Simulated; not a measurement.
# Run report: H$_{2}$, geometry relaxation

The run: geometry relaxation of H$_{2}$. Method and program: RKS PBE0-D4/def2-TZVP.

Figures and captions count atoms from 1; the log counts them from 0 in places.

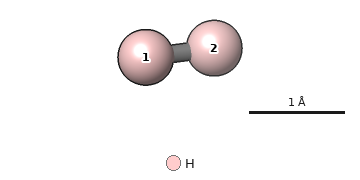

The input geometry (ball-and-stick view, seen at a tilt; atoms are numbered from 1 in the order of the input).

Key numbers:

```csv
quantity,value
outcome,converged
total energy,−31.7903 eV
mean-field energy,−31.7887 eV
dispersion energy,−0.0016 eV
SCF solution under orbital rotations,stable
largest force (length of the vector) at the end,0.002 eV/Å
dipole moment,0.00 D
hardware,"8 threads of AMD EPYC, 31 GiB of memory available, shared host"
peak memory,0.51 GiB
```

The input:
```yaml
crystal:
  periodic: [false, false, false]
  atoms:
    - {symbol: H, position_ang: [1.658858, 1.198728, -0.522041]}
    - {symbol: H, position_ang: [1.413934, 1.912003, -0.490016]}
basis:
  gaussian: {orbitals: def2-TZVP}
hamiltonian: {xc: pbe0, dispersion: d4}
relax: {f_tol: 0.005, max_steps: 200}
```

Run as:
```bash
dft run in.yaml --threads 8 --pin off --events-out ev --progress --plain --max-ram 19148MiB
```

Output:
```
Functional definition: PBE0
  name "PBE0"
  cite "Adamo & Barone, J. Chem. Phys. 110, 6158 (1999) doi:10.1063/1.478522"
  cite "Perdew, Burke & Ernzerhof, Phys. Rev. Lett. 77, 3865 (1996) doi:10.1103/PhysRevLett.77.3865"
  parent pbe
  parameter a = 0.25
  parameter kappa = 0.804
  parameter beta = 0.06672455060314922
  exchange = (1 - a)*pbe_x(kappa = kappa, mu = beta*pi^2/3) + a*exact_x
  correlation = pbe_c(beta = beta)
88 factors; their error is unknown
mean field evaluation 1: about -31.7054 eV, gradient 5.0e0 eV
mean field evaluation 2: about -31.7874 eV, gradient 7.2e-1 eV
mean field evaluation 4: about -31.7873 eV, gradient 5.8e-2 eV
mean field evaluation 8: about -31.7873 eV, gradient 1.6e-5 eV
mean field -31.78730207 eV, -1.1681618049 hartree, gradient 1.6e-5 eV, S^2 0.000000; 0 other end points of the search recorded, 0 dependent functions left out
the calculation of the forces begins
reference -31.78731799 eV, -1.1681623900 hartree; 1, 1 occupied and 11, 11 virtual orbitals, 88 factors
relax step   1: F+E_penalty+E_count = -31.78891204 eV  Δ(F+E_penalty+E_count) = +0.000e0 eV  max|allowed force component| = 2.894e-1 eV/Å  Δτ_max = 0.0000 Å  (15 SCF iters, accepted)
these checks for a lower state are left out or cut short: starts, cluster_reference, orbital_swaps, neighbouring_geometries, increment
88 factors; their error is unknown
mean field evaluation 16: about -31.7887 eV, gradient 8.2e-6 eV
mean field -31.78865265 eV, -1.1682114379 hartree, gradient 8.2e-6 eV, S^2 0.000000; 0 other end points of the search recorded, 0 dependent functions left out
the calculation of the forces begins
reference -31.78866852 eV, -1.1682120209 hartree; 1, 1 occupied and 11, 11 virtual orbitals, 88 factors
relax step   2: F+E_penalty+E_count = -31.79025922 eV  Δ(F+E_penalty+E_count) = -1.347e-3 eV  max|allowed force component| = 2.309e-3 eV/Å  Δτ_max = 0.0043 Å  (18 SCF iters, accepted)
88 factors; their error is unknown
mean field -31.78865265 eV, -1.1682114379 hartree, gradient 8.1e-6 eV, S^2 0.000000; 1 other end points of the search recorded, 0 dependent functions left out
the calculation of the forces begins
reference -31.78866852 eV, -1.1682120209 hartree; 1, 1 occupied and 11, 11 virtual orbitals, 88 factors
Total energy: -31.79027508 eV, -1.1682710609 hartree
Atom 0 at     1.657455     1.202815    -0.521858 Å, force    -0.000793     0.002309     0.000104 eV/Å
Atom 1 at     1.415337     1.907916    -0.490199 Å, force     0.000793    -0.002309    -0.000104 eV/Å
Dipole moment:     0.000000    -0.000000    -0.000000 e Å
```

Trajectory as extended XYZ (Å, eV, eV/Å), 2 frames, from step=1 to step=2:
```
2
Properties=species:S:1:pos:R:3:forces:R:3 step=1 energy=-31.78891
H     1.6589    1.1987   -0.5220   -0.0994   0.2894   0.0130
H     1.4139    1.9120   -0.4900    0.0994  -0.2894  -0.0130
2
Properties=species:S:1:pos:R:3:forces:R:3 step=2 energy=-31.79026
H     1.6575    1.2028   -0.5219   -0.0008   0.0023   0.0001
H     1.4153    1.9079   -0.4902    0.0008  -0.0023  -0.0001
```

The PBE0-D4/def2-TZVP relaxation behind this (2 atoms in its input) took 0.15 s of wall time on 8 threads of AMD EPYC 7R43. The machine was shared, so the time is rough. The program was a development build.
